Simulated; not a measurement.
# Lattice thermal conductivity of cubic BN from first principles

BN (space group F4̄3m, No. 216), a = 3.609 Å. r²SCAN force constants from the program, at the computed lattice constants; third-order terms from a 4 × 4 × 4 supercell, between atoms up to 4.1 Å apart, 29 × 29 × 29 phonon wavevectors.

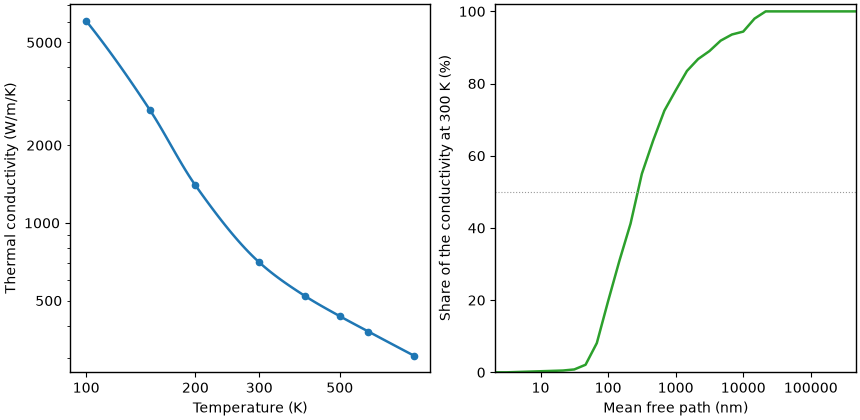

At 300 K the lattice conducts 700 W/m/K. From 300 K up the conductivity falls as T to the power −0.84, near but not exactly 1/T. Half of the heat at 300 K is carried by phonons with mean free paths under 270 nm. A film or grain of 300 nm would therefore conduct clearly worse than the bulk. Steps at the longest paths come from the finite mesh of wavevectors. Heat carried by coherences between modes is counted too, which can flatten the curve where phonons are strongly damped. Three-phonon scattering and scattering by natural isotopes are included in the relaxation-time approximation, which counts normal processes as resistive and so tends to lie low. Four-phonon processes, which would lower the values, aren't included, nor are surfaces and defects, which limit real samples at low temperature.

Run time: 6.5 min on 1 × NVIDIA GB200 (shared by up to 2 runs) with 18 threads of Arm Neoverse V2, shared host (finite-displacement phonons and thermal conductivity, r2SCAN, BN, 2 atoms in the unit cell, k-mesh 12×12×12, cutoff 500 eV, supercell 4×4×4, third-order supercell 4×4×4, dense mesh 29×29×29).
